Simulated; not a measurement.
# V_Li in LiF (Fm-3m), charge −1

One charge state (−1) of a vacancy in LiF (Fm-3m), run in a cell of 64 host atoms with 1 Li taken out.

Method: plane-wave PAW DFT, PBEsol; relaxation and single points of a defect supercell at fixed charge in a uniform background.

### 1. Starting point

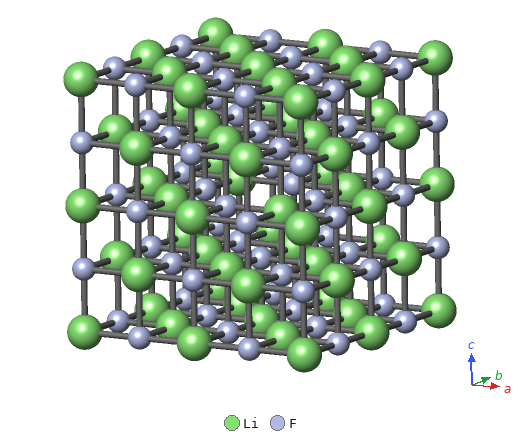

The starting structure, seen slightly off an axis (lithium green, fluorine light blue). Some periodic images of atoms are drawn too.

The cell holds 63 atoms: 31 Li and 32 F. Cell: a = 8.013 Å, b = 8.013 Å, c = 8.013 Å, α = 90.0°, β = 90.0°, γ = 90.0°. It derives from LiF (space group Fm-3m). Nearest the centre at fractional (0.500, 0.500, 0.500): F31 at 2.00 Å, F62 at 2.00 Å, F61 at 2.00 Å, F60 at 2.00 Å, F53 at 2.00 Å, F46 at 2.00 Å, Li19 at 2.83 Å, Li12 at 2.83 Å. The cell carries charge −1.

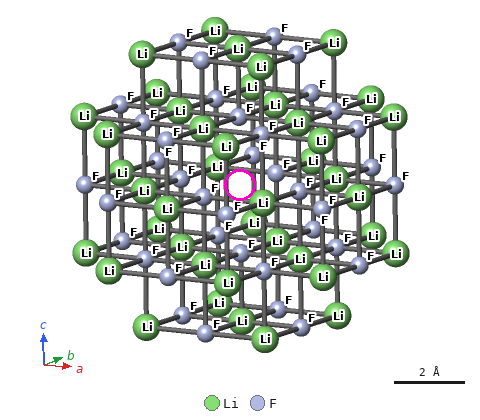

The atoms within 5 Å of the centre. A ring marks the centre wherever it is empty.

Structure file:

```xyz
63
Lattice="8.0132 0.0000 0.0000 0.0000 8.0132 0.0000 0.0000 0.0000 8.0132" Properties=species:S:1:pos:R:3 pbc="T T T"
Li    0.0000    0.0000    0.0000
Li    0.0000    2.0033    2.0033
Li    2.0033    0.0000    2.0033
Li    2.0033    2.0033    0.0000
F     0.0000    0.0000    2.0033
F     0.0000    2.0033    0.0000
F     2.0033    0.0000    0.0000
F     2.0033    2.0033    2.0033
Li    0.0000    0.0000    4.0066
Li    0.0000    2.0033    6.0099
Li    2.0033    0.0000    6.0099
Li    2.0033    2.0033    4.0066
F     0.0000    0.0000    6.0099
F     0.0000    2.0033    4.0066
F     2.0033    0.0000    4.0066
F     2.0033    2.0033    6.0099
Li    0.0000    4.0066    0.0000
Li    0.0000    6.0099    2.0033
Li    2.0033    4.0066    2.0033
Li    2.0033    6.0099    0.0000
F     0.0000    4.0066    2.0033
F     0.0000    6.0099    0.0000
F     2.0033    4.0066    0.0000
F     2.0033    6.0099    2.0033
Li    0.0000    4.0066    4.0066
Li    0.0000    6.0099    6.0099
Li    2.0033    4.0066    6.0099
Li    2.0033    6.0099    4.0066
F     0.0000    4.0066    6.0099
F     0.0000    6.0099    4.0066
F     2.0033    4.0066    4.0066
F     2.0033    6.0099    6.0099
Li    4.0066    0.0000    0.0000
Li    4.0066    2.0033    2.0033
Li    6.0099    0.0000    2.0033
Li    6.0099    2.0033    0.0000
F     4.0066    0.0000    2.0033
F     4.0066    2.0033    0.0000
F     6.0099    0.0000    0.0000
F     6.0099    2.0033    2.0033
Li    4.0066    0.0000    4.0066
Li    4.0066    2.0033    6.0099
Li    6.0099    0.0000    6.0099
Li    6.0099    2.0033    4.0066
F     4.0066    0.0000    6.0099
F     4.0066    2.0033    4.0066
F     6.0099    0.0000    4.0066
F     6.0099    2.0033    6.0099
Li    4.0066    4.0066    0.0000
Li    4.0066    6.0099    2.0033
Li    6.0099    4.0066    2.0033
Li    6.0099    6.0099    0.0000
F     4.0066    4.0066    2.0033
F     4.0066    6.0099    0.0000
F     6.0099    4.0066    0.0000
F     6.0099    6.0099    2.0033
Li    4.0066    6.0099    6.0099
Li    6.0099    4.0066    6.0099
Li    6.0099    6.0099    4.0066
F     4.0066    4.0066    6.0099
F     4.0066    6.0099    4.0066
F     6.0099    4.0066    4.0066
F     6.0099    6.0099    6.0099
```

Screening for the image-charge correction: ε∞ = 2.09, ε0 = 9.46, from a response run on this crystal (DFPT, PBEsol) at that run's own cell.

The cell's shortest repeat is 8.0 Å.

### 2. Relaxation, PBEsol

Random displacements of about 0.05 Å break the site symmetry at the start, so that the relaxation can reach a distorted minimum if there is one. Forces are taken at one point at (¼, ¼, ¼). The cell holds 1 electron more than the neutral one, with a uniform background that keeps it neutral on the whole.

The input, qm1.relax/input.yaml:

```yaml
crystal:
  lattice:
    - [4.0065877, 0.0, 0.0]
    - [0.0, 4.0065877, 0.0]
    - [0.0, 0.0, 4.0065877]
  atoms:
    - { symbol: Li, position: [0.0, 0.0, 0.0] }
    - { symbol: Li, position: [0.0, 0.5, 0.5] }
    - { symbol: Li, position: [0.5, 0.0, 0.5] }
    - { symbol: Li, position: [0.5, 0.5, 0.0] }
    - { symbol: F, position: [0.0, 0.0, 0.5] }
    - { symbol: F, position: [0.0, 0.5, 0.0] }
    - { symbol: F, position: [0.5, 0.0, 0.0] }
    - { symbol: F, position: [0.5, 0.5, 0.5] }
  supercell: [2, 2, 2]
  defects: [{ vacancy: 56 }]
total_charge: -1
basis:
  ecutwfc: 420
  xc_grid: 2
hamiltonian:
  xc: pbesol
  pseudopotentials: { kind: paw, paw: { folder: soft_1 }, xc_functional: pbe }
kpoints:
  mp_grid: { grid: [1, 1, 1], shift: [0.25, 0.25, 0.25] }
scf:
  occupations: { method: fixed }
  max_iter: 60
output:
  forces: true
  charged_corrections: { epsilon: 2.09, static_epsilon: 9.46 }
relax:
  f_tol: 0.02
  max_steps: 80
  random_displacement: { amplitude: 0.05, seed: 3710 }
checkpoint:
  write: "../qm1.relax.run"
  compress: false
  write_wavefunctions: true
  write_every: 100000
```

On the command line:

```
$ dft run input.yaml --threads 4 --pin off --max-ram 7536MiB --backend cpu --events-out ev --progress --plain --runs-dir out
```

Numbers of over 12 decimals in the logs are rounded to 6 here.

Output:

```text
[... repeated set-up lines and file paths are left out, and long positions are rounded to six places ...]
Engine: dft, aarch64-unknown-linux-gnu
Pseudopotentials: kind: paw
Pseudopotential: Li, paw, valence charge 3, recommended cutoff 420 eV (normal), soft_1/Li.paw
Pseudopotential: F, paw, valence charge 7, recommended cutoff 420 eV (normal), soft_1/F.paw
Functional definition: PBEsol
  exchange = pbesol_x
  correlation = pbesol_c
Crystal: 63 atoms, lattice volume = 514.534 Å³
Basis set: ecut = 420 eV, 10059 PW (Γ), exchange–correlation on 108×108×108 points (8 copies of the dense FFT grid, shifted against one another)
Bands: 222, of which v1, the nominal top of the filled ones, is band 159 counted from 1 (158 counted from 0)
Symmetry: 1 space group operations
k-points: 1
Non-local potential: Li, projectors of the file, l = 0: 3, l = 1: 2, l = 2: 1
Non-local potential: F, projectors of the file, l = 0: 2, l = 1: 2, l = 2: 1
PAW form: soft (Blöchl's): semilocal exchange-correlation on the pseudo side does not see the compensation charge
PAW frozen core: F, regenerated for the run's functional, and the local potential with it (the file was generated under x = pbe(κ = 0.804, μ = 0.219515), c = pbe(β = 0.066725))
PAW one-centre angular grid: Li, 110 points (default); XC on 64 Gauss nodes
PAW one-centre angular grid: F, 110 points (default); XC on 64 Gauss nodes
Initial density: superposition of atomic densities (chi_scale 0.1, normalization cell, long waves kept (reshape's long-wave potential 0.30 eV rms))
Initial wavefunctions: pseudopotential atomic-orbital guess
Functional: x = pbesol(κ = 0.804, μ = 0.123457), c = pbesol(β = 0.046)
SCF iter   1: F=—  HF=-31996.657717 eV  |F-HF|=—  |Δ(HF+E_count)|=         —  Δρ=6.54e-2  dr2=1.32e1  ethr=3.10e-3  ⟨swp⟩=5.0  Hψ=727  notcnv=0  defer=56
preconditioner: auto → Resta (q_TF=auto, 2.518 Å⁻¹)  ε∞=2.8  [insulator: Δε(μ)=7.196 eV  Ē_g=19.725 eV  n_scr=146 (ndim 8)  ℏωp=26.2 eV  f_vac=0.000  ε∞_Penn≈2.8]
SCF iter   2: F=—  HF=-31997.288901 eV  |F-HF|=—  |Δ(HF+E_count)|=   6.31e-1  Δρ=3.30e-2  dr2=3.17e0  ethr=3.10e-3  ⟨swp⟩=2.0  Hψ=309  notcnv=0  defer=56
SCF iter   3: F=—  HF=-31998.014346 eV  |F-HF|=—  |Δ(HF+E_count)|=   7.25e-1  Δρ=1.34e-2  dr2=6.31e-1  ethr=9.97e-4  ⟨swp⟩=2.0  Hψ=188  notcnv=0  defer=59
SCF iter   4: F=—  HF=-31998.117191 eV  |F-HF|=—  |Δ(HF+E_count)|=   1.03e-1  Δρ=2.35e-3  dr2=1.40e-2  ethr=1.98e-4  ⟨swp⟩=2.0  Hψ=266  notcnv=0  defer=59
SCF iter   5: F=—  HF=-31998.128038 eV  |F-HF|=—  |Δ(HF+E_count)|=   1.08e-2  Δρ=1.50e-3  dr2=6.59e-3  ethr=4.40e-6  ⟨swp⟩=2.0  Hψ=334  notcnv=0  defer=61
SCF iter   6: F=—  HF=-31998.128580 eV  |F-HF|=—  |Δ(HF+E_count)|=   5.42e-4  Δρ=1.76e-4  dr2=1.08e-4  ethr=2.07e-6  ⟨swp⟩=2.0  Hψ=270  notcnv=0  defer=61
SCF iter   7: F=—  HF=-31998.128708 eV  |F-HF|=—  |Δ(HF+E_count)|=   1.28e-4  Δρ=6.93e-5  dr2=1.77e-5  ethr=3.40e-8  ⟨swp⟩=2.0  Hψ=294  notcnv=0  defer=61
SCF iter   8: F=-31998.128712 eV  HF=-31998.128714 eV  |F-HF|=1.28e-6  |Δ(HF+E_count)|=   5.48e-6  Δρ=3.63e-5  dr2=4.66e-6  ethr=3.14e-9  ⟨swp⟩=4.0  Hψ=584  notcnv=0
SCF 1 converged in 8 iterations: F = -31998.128712 eV  dr2 = 4.66e-6
  greatest PAW one-centre occupation: 1.000 electrons in one spin orbital (limit 2), on the Li atom at site 35 (counted from 0), in its partial waves of l = 0
relax step   1: F+E_penalty+E_count = -31998.12871248 eV  Δ(F+E_penalty+E_count) = +0.000e0 eV  max|allowed force component| = 1.210e0 eV/Å  Δτ_max = 0.0000 Å  (8 SCF iters, dr2 threshold 1.00e-5 eV, accepted)
[... the SCF cycles and remarks between the steps are left out from here to the last step ...]
relax step   2: F+E_penalty+E_count = -31998.92389968 eV  Δ(F+E_penalty+E_count) = -7.952e-1 eV  max|allowed force component| = 4.404e-1 eV/Å  Δτ_max = 0.1057 Å  (5 SCF iters, dr2 threshold 9.16e-5 eV, accepted)
relax step   3: F+E_penalty+E_count = -31999.26474454 eV  Δ(F+E_penalty+E_count) = -3.408e-1 eV  max|allowed force component| = 9.575e-3 eV/Å  Δτ_max = 0.1050 Å  (6 SCF iters, dr2 threshold 1.21e-5 eV, accepted)
iter 1 solved again at ethr=1.48e-9 eV; its pass at ethr=3.10e-3 eV (dr2=4.69e-6 eV) is discarded
SCF iter   1: F=—  HF=-31999.264522 eV  |F-HF|=—  |Δ(HF+E_count)|=         —  Δρ=4.24e-5  dr2=4.70e-6  ethr=1.48e-9  ⟨swp⟩=1.0  Hψ=536  notcnv=0  defer=55
SCF iter   2: F=—  HF=-31999.264747 eV  |F-HF|=—  |Δ(HF+E_count)|=   2.25e-4  Δρ=1.96e-5  dr2=1.17e-6  ethr=1.48e-9  ⟨swp⟩=2.0  Hψ=328  notcnv=0  defer=61
SCF iter   3: F=—  HF=-31999.264747 eV  |F-HF|=—  |Δ(HF+E_count)|=   1.49e-8  Δρ=6.06e-6  dr2=1.58e-7  ethr=3.67e-10  ⟨swp⟩=2.0  Hψ=290  notcnv=0  defer=61
SCF iter   4: F=-31999.264748 eV  HF=-31999.264748 eV  |F-HF|=7.44e-8  |Δ(HF+E_count)|=   1.84e-7  Δρ=3.02e-6  dr2=5.16e-8  ethr=3.14e-11  ⟨swp⟩=3.0  Hψ=544  notcnv=0
SCF 4 converged in 4 iterations: F = -31999.264748 eV  dr2 = 5.16e-8
relax step   4: F+E_penalty+E_count = -31999.26474766 eV  Δ(F+E_penalty+E_count) = -3.123e-6 eV  max|allowed force component| = 9.604e-3 eV/Å  Δτ_max = 0.0000 Å  (4 SCF iters, accepted)
NSCF: frozen V_eff on 1 k-points
the band table was solved once a step of the walk had ended and its energy, with any forces and stress, was formed, with the checks that follow a solve (1054 applications of the Hamiltonian). They found nothing against the state; [...]
SCF converged after 4 iterations
Free energy (F): -31999.264748 eV
Harris-Foulkes:  -31999.264748 eV  (|F-HF|=7.44e-8)
Internal energy: -31999.264748 eV  (E = F + TS)
E sigma→0 (E₀):  -31999.264748 eV
Fermi energy:    0.945259 eV
--- Per-component energies (eV) ---
  E_band       = -3688.098537
  E_kinetic    = 6893.790098
  E_local      = -20868.038096  (includes V_loc(G=0)·N_el)
  E_nonlocal   = 2202.750329
  E_hartree    = 7237.173800
  E_xc         = -2744.607074
  E_vxc        = -3545.647641  (∫ρ·V_xc dr)
  E_paw        = -7047.911956  (= ΣΔE_a)
  E_vpaw       = -2845.328672  (= ΣTr[D̂ρ^β])
  E_aug_tail   = 0.030941  (compensation charges beyond the density's cutoff)
  E_ewald      = -17673.810955
  E_core_change = 1.358165  (= ΣΔE_core)
  E_smearing   = -0.000000  (= −TS)
  E_closure    = 0.000000  (closes the sum)
  E_deformation_potential = -15.464402  (in the stress; not in F)
  Σ components = -31999.264748   (vs F -31999.264748, Δ=0.00e0)
--- Forces (eV/Å), atoms counted from 1 ---
  atom   1  Li     0.00082017     0.00156834     0.00104011
  atom   2  Li    -0.00337928    -0.00419341    -0.00123209
  [... 9 atoms left out ...]
  atom  12  Li    -0.00906314    -0.00220862    -0.00060653
  [... 6 atoms left out ...]
  atom  19  Li    -0.00288021    -0.00118529    -0.00404496
  [... 11 atoms left out ...]
  atom  31  F      0.00790798    -0.00013747     0.00055927
  [... 10 atoms left out ...]
  atom  42  Li    -0.00554330     0.00288203     0.00701424
  [... 1 atom left out ...]
  atom  44  Li    -0.00545439    -0.00161022    -0.00228319
  [... 1 atom left out ...]
  atom  46  F      0.00245866     0.00509781     0.00036849
  [... 6 atoms left out ...]
  atom  53  F      0.00067016    -0.00110681     0.00713231
  [... 6 atoms left out ...]
  atom  60  F      0.00238401    -0.00137522    -0.00662276
  atom  61  F      0.00332088    -0.00799837    -0.00107581
  atom  62  F     -0.00455361     0.00138175     0.00192002
  [... 1 atom left out ...]
  max |Σ_I F_I| component: 1.22e-4 eV/Å
--- Charged-cell corrections in eV (Makov–Payne, q = -1.000 e, ε = 9.460) ---
  F (periodic)     = -31999.264748  (uncorrected; the corrections below are reported, never added to it)
  E_corr1          = +0.269483  (monopole, q²α_M/2εL)
  F Makov-Payne    = -31998.995265  (F + E_corr1; no measured alignment; for a localised charge, not one spread in a band: unchecked)
  no potential alignment in this run, which stands beside a crystal: run the host's input off dft write-host-input, and read the two finished runs by dft place-levels (neither reads a slab, a wire or a sheet, whose cell leaves a vacuum)
--- Band table (eV) ---
  k-point 0: bands = ["-39.4487", "-39.4315", "-39.4312", "-39.4311", [... 214 left out ...] "17.8616", "18.4433", "18.4456", "18.6325"]
--- Relaxed structure (4 steps of the walk, 4 accepted, 0 SCFs on fresh bases) ---
  F+E_penalty+E_count = -31999.26474766 eV   max|allowed force component| = 9.604e-3 eV/Å
  atoms:
    - { symbol: Li, position: [-0.000955, -0.000398, 0.000502] }
    - { symbol: Li, position: [-0.000695, 0.251853, 0.252560] }
    [... 9 atoms left out ...]
    - { symbol: Li, position: [0.257063, 0.257323, 0.500596] }
    [... 6 atoms left out ...]
    - { symbol: Li, position: [0.256700, 0.499800, 0.258223] }
    [... 11 atoms left out ...]
    - { symbol: F, position: [0.235244, 0.499688, 0.500586] }
    [... 10 atoms left out ...]
    - { symbol: Li, position: [0.499414, 0.256945, 0.742775] }
    [... 1 atom left out ...]
    - { symbol: Li, position: [0.742094, 0.257136, 0.500638] }
    [... 1 atom left out ...]
    - { symbol: F, position: [0.499223, 0.235894, 0.500466] }
    [... 6 atoms left out ...]
    - { symbol: F, position: [0.498991, 0.499769, 0.236662] }
    [... 6 atoms left out ...]
    - { symbol: F, position: [0.499117, 0.499663, 0.764412] }
    - { symbol: F, position: [0.499045, 0.763677, 0.500667] }
    - { symbol: F, position: [0.762939, 0.499716, 0.500562] }
    [... 1 atom left out ...]
```

The job ended after 21 s (4 threads of Arm Neoverse V1, shared host; peak memory 0.91 GiB; 74 s of CPU time).

Relaxation path:

```tsv
step	energy less that of the first step (eV)	largest force component (eV/Å)
1	0.0000	1.2104
2	-0.7952	0.4404
3	-1.1360	0.0096
4	-1.1360	0.0096
```

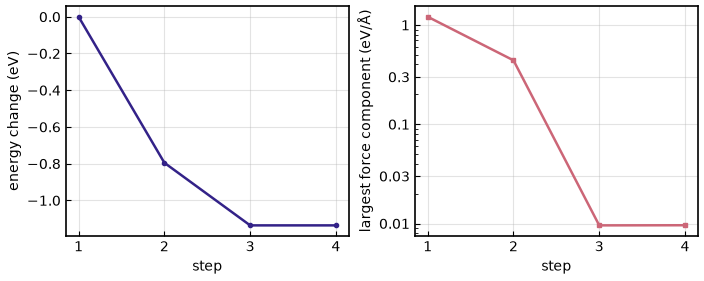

Energy and largest force along the relaxation.

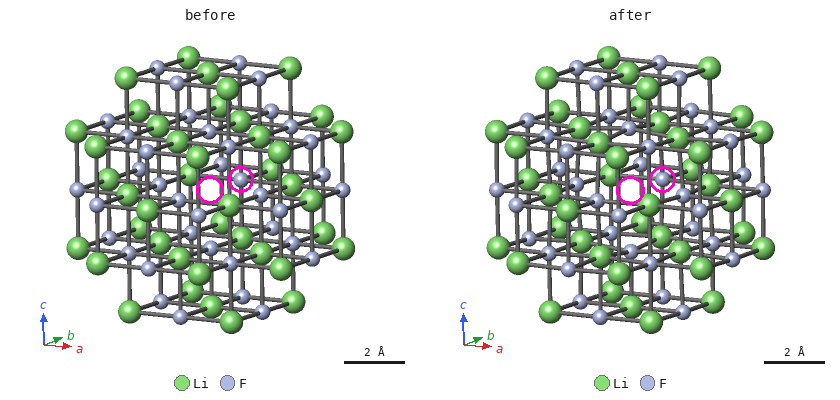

Before and after: the atoms that start within 5 Å of the centre. F61, which moves most, is ringed if it is among them. A ring with no atom in it marks the empty centre.

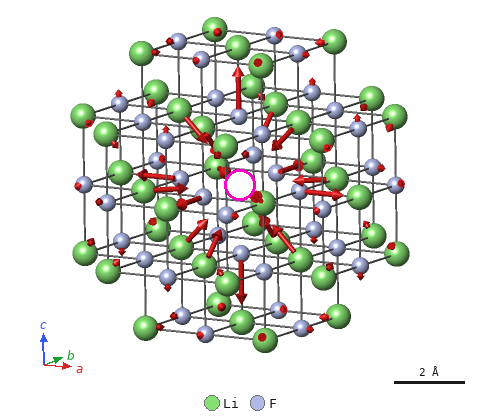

Displacements in the relaxation from the typed sites near the centre, exaggerated, the mean shift taken out; the longest in the cell stands for 0.11 Å. A ring marks the centre wherever it is empty.

The atoms that moved most (Å, from the sites as typed, ahead of the random displacement, the mean shift of all atoms taken out):

```tsv
atom	dx	dy	dz	length
F61	-0.001	0.112	0.001	0.112
F53	-0.001	0.001	-0.111	0.111
F31	-0.111	0.000	0.000	0.111
F60	0.000	0.000	0.111	0.111
F62	0.111	0.000	0.000	0.111
F46	0.001	-0.111	-0.001	0.111
Li51	-0.063	0.000	0.063	0.089
Li12	0.064	0.061	0.000	0.088
```

The largest force component ends at 0.0096 eV/Å, within the tolerance of 0.02 eV/Å. The energy fell by 1.14 eV, counted from the randomly displaced start.

The atoms nearest to the centre after the run:

```tsv
atom	distance (Å)
F62	2.107
F53	2.110
F61	2.113
F46	2.116
F60	2.119
F31	2.122
Li51	2.736
Li59	2.741
Li50	2.743
Li58	2.745
Li34	2.745
Li44	2.748
Li19	2.749
Li28	2.749
Li57	2.750
Li12	2.752
```

(Continued in part 2 of 2.)

[Logs are printed without paths, hosts, clocks, repeated set-up lines and the standing remarks that a program may print on its own settings, such as how far it seeks lower states.]

[Hosts, paths, dates, database ids (printed as entryN), source tags and the programs' standing remarks are cut or masked in the printed files.]

[A defect's name tells the site on which it was built; relaxed atoms can leave that site.]

[For some hosts the program warned that the k-mesh of the response run may be too coarse for force constants and the static dielectric constant; such warnings are not shown here.]
